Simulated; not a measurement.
**Single-point calculation, with input and output: TaCuN2**

TaCuN2 (R-3m, 4 atoms in the cell), computed with DFT PBEsol, scalar-relativistic, plane waves, PAW, spin-polarised.

The structure derives from an entry of the Crystallography Open Database. Figures and captions count atoms from 1; the log counts them from 0 in places.

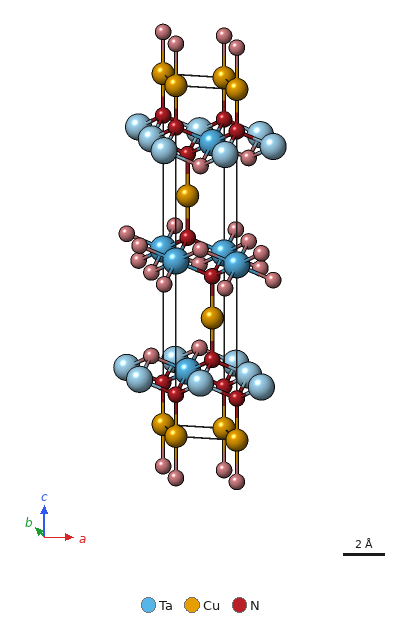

The structure (ball-and-stick view of the cell 3 times as large as that of the calculation, set on its symmetry axes, seen slightly off an axis; neighbours outside the cell are drawn fainter). An atom can appear more than once, as a periodic image. Near neighbours in the periodic cell (some may lie outside the picture): Ta has 6 N at 1.99 Å; Cu has 2 N at 2.08 Å; N has 1 Cu at 2.08 Å and 3 Ta at 1.99 Å.

Key numbers:

- outcome: converged
- space group (tolerance 0.01 Å): R-3m (166)
- electrons treated: 42
- free energy: −17153.1388 eV
- Fermi energy: 13.123 eV
- gap on the k-point mesh: 0.85 eV
- net moment of the cell: 0.00 μB
- integrated absolute moment: 0.00 μB
- pressure: 17.57 GPa
- largest force (length of the vector): 6.408 eV/Å
- hardware: 4 threads of Arm Neoverse V1, 24 GiB of memory available, shared host
- wall time: 12 s (CPU time 44 s)
- peak memory: 0.66 GiB

Notes:

The program warns: some starting moments were not kept. Spin–orbit coupling is left out, which matters for Ta.

The input:
```yaml
crystal:
  lattice:
    - [1.5680006827, 0.9052856162, 5.8126690525]
    - [-1.5680006827, 0.9052856162, 5.8126690525]
    - [0.0, -1.8105712325, 5.8126690525]
  atoms:
    - { symbol: Ta, position: [0.5, 0.5, 0.5], spin: 1.0 }
    - { symbol: Cu, position: [0.0, 0.0, 0.0], spin: 1.0 }
    - { symbol: "N", position: [0.119, 0.119, 0.119] }
    - { symbol: "N", position: [0.881, 0.881, 0.881] }
basis:
  ecutwfc: 420
  ecutrho_ratio: 4
kpoints:
  mp_grid: { grid: [12, 12, 12] }
hamiltonian:
  xc: pbesol
scf:
  occupations: { method: gaussian, width: 0.05 }
output:
  forces: true
  stress: true
  eigenvalues: true
  populations: true
magnetization:
  spin_polarized: true
```

Launch command:
```bash
dft run input.yaml --threads 4 --pin off --max-ram 9216MiB --backend cpu --events-out ev --progress --plain --runs-dir out
```

Output:
```
basis.fft_grid_basis auto: the FFT boxes are laid along the combinations [[1, 0, -1], [0, 1, -1], [0, 0, 1]] of the cell's own vectors, 3.136, 3.136 and 6.088 Å long. The dense box has 24×24×45 points. Along the cell's own vectors, as sized, it would have 45×45×45, 3.52 times as many. Of the 12 symmetry operations that the crystal satisfies within crystal.symmetry.tolerance (time reversal apart; of a slab, those that keep its plane) the dense box along the cell's own vectors carries 12, and the one as laid loses 8 of those. basis.fft_grid_basis: typed keeps the cell's own vectors: state it where this run's energies or levels are differenced outside the engine with another run's, or held beside a run that keeps those vectors.
Engine: dft, aarch64-unknown-linux-gnu
Pseudopotentials: kind: paw
Pseudopotential: Ta, paw, valence charge 13, recommended cutoff 420 eV (normal), Ta.paw
Pseudopotential: Cu, paw, valence charge 19, recommended cutoff 420 eV (normal), Cu.paw
Pseudopotential: N, paw, valence charge 5, recommended cutoff 420 eV (normal), N.paw
Functional definition: PBEsol
  exchange = pbesol_x
  correlation = pbesol_c
Crystal: 4 atoms, lattice volume = 49.506 Å³
Basis set: ecut = 420 eV, 973 PW (Γ), FFT grids on a1−a3, a2−a3, a3, exchange–correlation on 48×48×90 points (8 copies of the dense FFT grid, shifted against one another)
Bands: 27, of which v1, the nominal top of the filled ones, is band 21 counted from 1 (20 counted from 0)
Symmetry: 12 space group operations
Space group: R-3m (ITA 166), of the structure as read, at distance tolerance 3.7e-5 Å
Magnetic group: BNS 166.97 (UNI 1327), of the structure as read, at distance tolerance 3.7e-5 Å
k-points: 189 of 1728
Non-local potential: Ta, projectors of the file, l = 0: 3, l = 1: 2, l = 2: 2, l = 3: 1
Non-local potential: Cu, projectors of the file, l = 0: 3, l = 1: 2, l = 2: 3, l = 3: 1
Non-local potential: N, projectors of the file, l = 0: 2, l = 1: 2, l = 2: 1
PAW form: soft (Blöchl's): semilocal exchange-correlation on the pseudo side does not see the compensation charge
PAW frozen core: Ta, regenerated for the run's functional, and the local potential with it (the file was generated under x = pbe(κ = 0.804, μ = 0.2195149727645171), c = pbe(β = 0.06672455060314922))
PAW frozen core: Cu, regenerated for the run's functional, and the local potential with it (the file was generated under x = pbe(κ = 0.804, μ = 0.2195149727645171), c = pbe(β = 0.06672455060314922))
PAW frozen core: N, regenerated for the run's functional, and the local potential with it (the file was generated under x = pbe(κ = 0.804, μ = 0.2195149727645171), c = pbe(β = 0.06672455060314922))
PAW one-centre angular grid: Ta, 590 points (default); XC on 64 Gauss nodes
PAW one-centre angular grid: Cu, 590 points (default); XC on 64 Gauss nodes
PAW one-centre angular grid: N, 110 points (default); XC on 64 Gauss nodes
Initial density: superposition of atomic densities (chi_scale 0.1, normalization cell, long waves kept (reshape's long-wave potential 0.09 eV rms))
Starting moments: Σ|m| = 2 μB on 2 of 4 sites
Initial wavefunctions: pseudopotential atomic-orbital guess
Functional: x = pbesol(κ = 0.804, μ = 0.12345679012345678), c = pbesol(β = 0.046)
SCF iter   1: F=—  HF=-17155.554577 eV  |F-HF|=—  |Δ(HF+E_count)|=         —  Δρ=1.02e-1 (↑1.02e-1 ↓8.15e-2)  dr2=1.53e1  dr2_m=3.17e-1  M=0.034 μB ∫|m|=0.443 μB  β_m=0.30  ethr=3.10e-3  ⟨swp⟩=6.0  Hψ=40652  notcnv=0
Mixer restart at iter 1: flushing history
preconditioner: auto → Kerker (q_TF=auto, 2.655 Å⁻¹)  [metal: Δε(μ)=0.017 eV  Ē_g=9.408 eV  σ=0.050 eV  W_gap=0.19  n_scr=16 (ndim 8)  ℏωp=26.9 eV  f_vac=0.000  D(μ)=0.68/eV (n_scr^D=2)]
spin=Collinear: Kerker preconditioning applied to the charge; magnetization (m = ρ↑ − ρ↓) channel mixes plain (no charge-response kernel on spin).
SCF iter   2: F=—  HF=-17153.916875 eV  |F-HF|=—  |Δ(HF+E_count)|=    1.64e0  Δρ=4.03e-2 (↑4.03e-2 ↓4.01e-2)  dr2=2.45e0  dr2_m=1.28e-1  M=0.000 μB ∫|m|=0.285 μB  β_m=0.31  ethr=3.10e-3  ⟨swp⟩=2.2  Hψ=22874  notcnv=0  defer=635
preconditioner: auto → none  [insulator: Δε(μ)=1.295 eV  Ē_g=9.689 eV  σ=0.050 eV  W_gap=1.00  n_scr=16 (ndim 8)  ℏωp=26.9 eV  f_vac=0.000  D(μ)=0.00/eV (n_scr^D=0)  ε∞_Penn≈8.7]
SCF iter   3: F=—  HF=-17153.120540 eV  |F-HF|=—  |Δ(HF+E_count)|=   7.96e-1  Δρ=2.60e-2 (↑2.60e-2 ↓2.37e-2)  dr2=4.84e-1  dr2_m=6.13e-2  M=0.000 μB ∫|m|=0.264 μB  β_m=0.32  ethr=3.10e-3  ⟨swp⟩=2.5  Hψ=20330  notcnv=0  defer=633
SCF iter   4: F=—  HF=-17153.101526 eV  |F-HF|=—  |Δ(HF+E_count)|=   1.90e-2  Δρ=1.32e-2 (↑1.26e-2 ↓1.32e-2)  dr2=9.91e-2  dr2_m=2.35e-2  M=0.000 μB ∫|m|=0.194 μB  β_m=0.50  ethr=1.15e-3  ⟨swp⟩=2.0  Hψ=11969  notcnv=0  defer=633
SCF iter   5: F=—  HF=-17153.135512 eV  |F-HF|=—  |Δ(HF+E_count)|=   3.40e-2  Δρ=6.78e-3 (↑6.78e-3 ↓2.33e-3)  dr2=2.26e-2  dr2_m=4.17e-3  M=0.000 μB ∫|m|=0.075 μB  β_m=0.73  ethr=2.36e-4  ⟨swp⟩=2.5  Hψ=19264  notcnv=0  defer=625
SCF iter   6: F=—  HF=-17153.138918 eV  |F-HF|=—  |Δ(HF+E_count)|=   3.41e-3  Δρ=2.00e-3 (↑2.00e-3 ↓1.53e-3)  dr2=5.27e-3  dr2_m=8.99e-4  M=0.000 μB ∫|m|=0.032 μB  β_m=0.64  ethr=5.38e-5  ⟨swp⟩=2.1  Hψ=15263  notcnv=0  defer=625
SCF iter   7: F=—  HF=-17153.138629 eV  |F-HF|=—  |Δ(HF+E_count)|=   2.89e-4  Δρ=7.15e-4 (↑6.41e-4 ↓7.15e-4)  dr2=3.10e-4  dr2_m=1.58e-4  M=0.000 μB ∫|m|=0.012 μB  β_m=0.61  ethr=1.26e-5  ⟨swp⟩=2.0  Hψ=16386  notcnv=0  defer=625
SCF iter   8: F=—  HF=-17153.138777 eV  |F-HF|=—  |Δ(HF+E_count)|=   1.48e-4  Δρ=9.07e-4 (↑4.53e-4 ↓9.07e-4)  dr2=5.92e-4  dr2_m=3.12e-5  M=0.000 μB ∫|m|=0.005 μB  β_m=0.61  ethr=7.39e-7  ⟨swp⟩=2.1  Hψ=15557  notcnv=0  defer=625
SCF iter   9: F=—  HF=-17153.138766 eV  |F-HF|=—  |Δ(HF+E_count)|=   1.13e-5  Δρ=6.82e-5 (↑6.82e-5 ↓6.59e-5)  dr2=7.88e-6  dr2_m=3.36e-7  M=0.000 μB ∫|m|=0.000 μB  β_m=0.61  ethr=7.39e-7  ⟨swp⟩=2.0  Hψ=13494  notcnv=0  defer=625
SCF iter  10: F=—  HF=-17153.138785 eV  |F-HF|=—  |Δ(HF+E_count)|=   1.86e-5  Δρ=3.65e-5 (↑3.65e-5 ↓3.01e-5)  dr2=1.58e-6  dr2_m=2.75e-8  M=0.000 μB ∫|m|=0.000 μB  β_m=0.62  ethr=1.88e-8  ⟨swp⟩=2.1  Hψ=15470  notcnv=0  defer=625
SCF iter  11: F=—  HF=-17153.138785 eV  |F-HF|=—  |Δ(HF+E_count)|=   2.85e-8  Δρ=7.21e-6 (↑7.21e-6 ↓6.64e-6)  dr2=7.58e-8  dr2_m=2.97e-9  M=0.000 μB ∫|m|=0.000 μB  β_m=0.78  ethr=3.75e-9  ⟨swp⟩=1.9  Hψ=11307  notcnv=0  defer=625
SCF iter  12: F=—  HF=-17153.138785 eV  |F-HF|=—  |Δ(HF+E_count)|=   1.07e-8  Δρ=1.17e-6 (↑7.57e-7 ↓1.17e-6)  dr2=1.55e-9  dr2_m=9.36e-11  M=0.000 μB ∫|m|=0.000 μB  β_m=0.78  ethr=1.80e-10  ⟨swp⟩=2.1  Hψ=13071  notcnv=0  defer=625
SCF iter  13: F=-17153.138785 eV  HF=-17153.138785 eV  |F-HF|=4.37e-10  |Δ(HF+E_count)|=  2.40e-10  Δρ=5.74e-7 (↑5.74e-7 ↓3.27e-7)  dr2=4.87e-10  dr2_m=9.38e-12  M=0.000 μB ∫|m|=0.000 μB  ethr=3.68e-12  ⟨swp⟩=7.1  Hψ=35762  notcnv=0
SCF 1 converged in 13 iterations: F = -17153.138785 eV  dr2 = 4.87e-10
  greatest PAW one-centre occupation: 1.000 electrons in one spin orbital (limit 2), on the Cu atom at site 1 (counted from 0), in its partial waves of l = 0
```

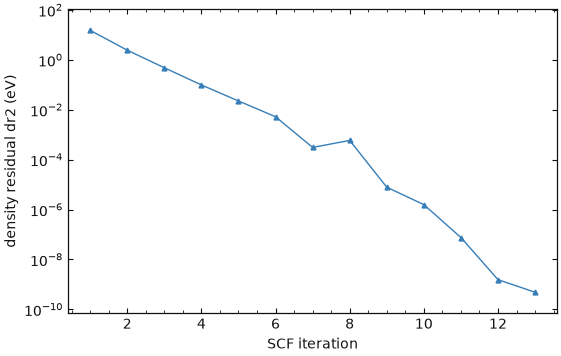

Convergence of the self-consistent field: density residual dr2 against the SCF iteration. The residual falls almost steadily, with no more than small rises.

```
WARN: the starting moments were not kept: the SCF closed with an absolute magnetisation of 3.0e-6 μB, where they sum to 2 μB in size (2 sites). That is at most 0.1 of that sum. Measured as dr2_m measures the in/out step, that magnetisation stands 2.0e-12 eV from none, at or under the dr2_threshold of 1.0e-7 eV: it is no larger than a step whose dr2_m would equal this threshold. The system may hold no moment; this SCF shows only that its start led to no more than that. To try another start: raise the starting moments (crystal.atoms[].spin, magnetization.per_species, magnetization.initial_magnetization, or on a non-collinear deck that types none of these the spinor_matrix: blocks that start its atoms; where the total moment is fixed, keep their sum and leave initial_magnetization as it is; typed ones take the place of any that the run laid by itself, positive ones on a crystal's lanthanoids without a Hubbard term where scf.initial_density.shell_occupations: [] is typed) or, if the notice of its spin-set hold's release reads "site moments contracting" or "site moments show no strong build", lengthen the hold (scf.mixing.spin_hold: { on: { confirm: 4 } }). Each may lead to a state that holds a moment. A second SCF, from the converged charge density, with the starting moments and any scf.initial_density.shell_occupations laid on it anew, would have followed, and was not run: the deck does not ask for one (magnetization.retry_lost_moments is false, the default). To let it run, set magnetization.retry_lost_moments: true and run the deck again, where that key's refused combinations let it; where memory then withholds it, that run's warning says so.
SCF converged after 13 iterations
Magnetization: 0.0000 μB (21.0000 up, 21.0000 down)
Absolute magnetization: 0.0000 μB (∫|ρ↑−ρ↓|, with the PAW one-centre terms)
Spin contamination: 0.0000 ħ² per cell (⟨S²⟩ above its minimum at these occupations)
Per-site moments (μB) at R_I (Å): [(3.7053595164493624e-7, 0.8218052962742048), (7.705875573659419e-9, 0.8559881763437812), (-7.206266172546879e-7, 0.8218052962742053), (-7.206266173797954e-7, 0.8218052962742048)]
Free energy (F): -17153.138785 eV
Harris-Foulkes:  -17153.138785 eV  (|F-HF|=4.37e-10)
Internal energy: -17153.138785 eV  (E = F + TS)
E sigma→0 (E₀):  -17153.138785 eV
Fermi energy:    13.123294 eV
--- Per-component energies (eV) ---
  E_band       = -573.048057
  E_kinetic    = 933.343766
  E_local      = -6068.942486  (includes V_loc(G=0)·N_el)
  E_nonlocal   = 510.181150
  E_hartree    = 2569.743342
  E_xc         = -424.324996
  E_vxc        = -470.095661  (∫ρ·V_xc dr)
  E_paw        = -10152.054502  (= ΣΔE_a)
  E_vpaw       = -617.022408  (= ΣTr[D̂ρ^β])
  E_aug_tail   = 0.000495  (compensation charges beyond the density's cutoff)
  E_ewald      = -4521.561600
  E_core_change = 0.476046  (= ΣΔE_core)
  E_smearing   = -0.000000  (= −TS)
  E_closure    = 0.000000  (closes the sum)
  Σ components = -17153.138785   (vs F -17153.138785, Δ=0.00e0)
--- Forces (eV/Å), atoms counted from 1 ---
  atom   1  Ta    -0.00000000     0.00000000     0.00000000
  atom   2  Cu     0.00000000    -0.00000000     0.00000000
  atom   3  N      0.00000000     0.00000000    -6.40755431
  atom   4  N      0.00000000    -0.00000000     6.40755431
  max |Σ_I F_I| component: 1.85e-17 eV/Å
--- Stress (GPa, compression-positive) ---
       25.115445       0.000000      -0.000000
        0.000000      25.115445       0.000000
       -0.000000       0.000000       2.474713
  P = ⅓ Tr σ = 17.5685 GPa (175.685 kbar)
--- Band table (eV; the first three rows and the last of 378) ---
  k-point 0 ↑: bands = ["-98.7441", "-56.3988", "-56.2273", "-56.2273", "-55.4271", "-22.1507", "-21.8515", "-21.8515", "-4.0662", "0.0617", "5.4756", "6.1348", "6.1348", "9.4917", "10.2362", "10.8037", "10.8037", "11.0379", "11.0379", "12.2433", "12.2433", "14.0641", "14.3358", "14.3358", "17.1524", "20.4813", "22.8918"]
  k-point 1 ↑: bands = ["-98.7441", "-56.3987", "-56.2277", "-56.2274", "-55.4244", "-22.1424", "-21.9072", "-21.8630", "-3.8920", "-0.1026", "5.6049", "6.1835", "6.2694", "9.5140", "10.4272", "10.7795", "10.8293", "11.0135", "11.0298", "11.6981", "11.8857", "14.1266", "14.6774", "14.7677", "17.2140", "20.2934", "22.8472"]
  k-point 2 ↑: bands = ["-98.7440", "-56.3986", "-56.2287", "-56.2277", "-55.4171", "-22.1203", "-22.0558", "-21.8943", "-3.4114", "-0.5017", "5.9743", "6.3113", "6.6442", "9.4301", "10.3497", "10.7722", "10.8634", "10.9744", "11.0383", "11.2993", "11.3517", "14.2929", "15.1297", "15.5521", "17.2556", "19.8348", "22.9014"]
  k-point 188 ↓: bands = ["-98.7441", "-56.3988", "-56.2273", "-56.2273", "-55.4271", "-22.1510", "-21.8515", "-21.8515", "-4.0037", "-0.1799", "6.1647", "6.1647", "6.6129", "8.2349", "9.8104", "10.6642", "10.6642", "10.8136", "10.8136", "12.6985", "12.6985", "14.2971", "14.2971", "15.3426", "16.7743", "20.2450", "22.1371"]
--- Löwdin populations: 4 sites ---
  site symbol       q [e]    m [muB]
     0     Ta     11.7005     0.0000
     1     Cu     18.4766     0.0000
     2      N      5.8225    -0.0000
     3      N      5.8225    -0.0000
  spilling = 0.004237 (of n_electrons = 42.000000)
```

File populations.tsv:
```
# site	symbol	l	j	q_up	q_dn
# orbitals = lowdin
# n_electrons = 42.000000
# spilling = 0.004237
0	Ta	0_5S	-	0.972141	0.972141
0	Ta	0_6S	-	0.270528	0.270528
0	Ta	1_5P	-	2.987480	2.987480
0	Ta	2_5D	-	1.620078	1.620077
1	Cu	0_3S	-	0.998966	0.998966
1	Cu	0_4S	-	0.376019	0.376019
1	Cu	1_3P	-	2.999448	2.999448
1	Cu	2_3D	-	4.863847	4.863847
2	N	0_2S	-	0.762665	0.762665
2	N	1_2P	-	2.148596	2.148597
3	N	0_2S	-	0.762665	0.762665
3	N	1_2P	-	2.148596	2.148597
```

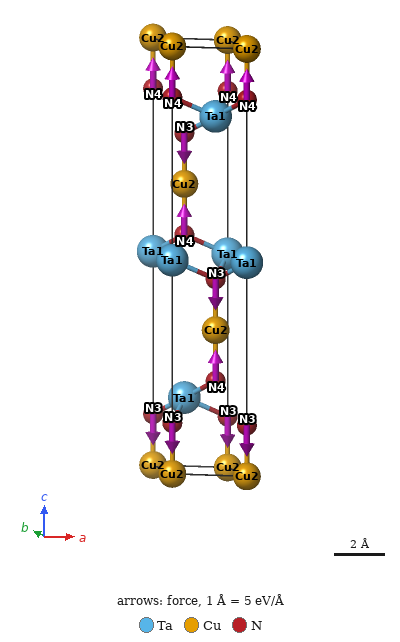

Forces on the atoms as pink arrows (ball-and-stick view of the cell 3 times as large as that of the calculation, set on its symmetry axes, seen slightly off an axis; atoms are numbered from 1 in the order of the input). The largest act on N3, N4 (6.41 eV/Å). The geometry is not a stationary point of this energy.
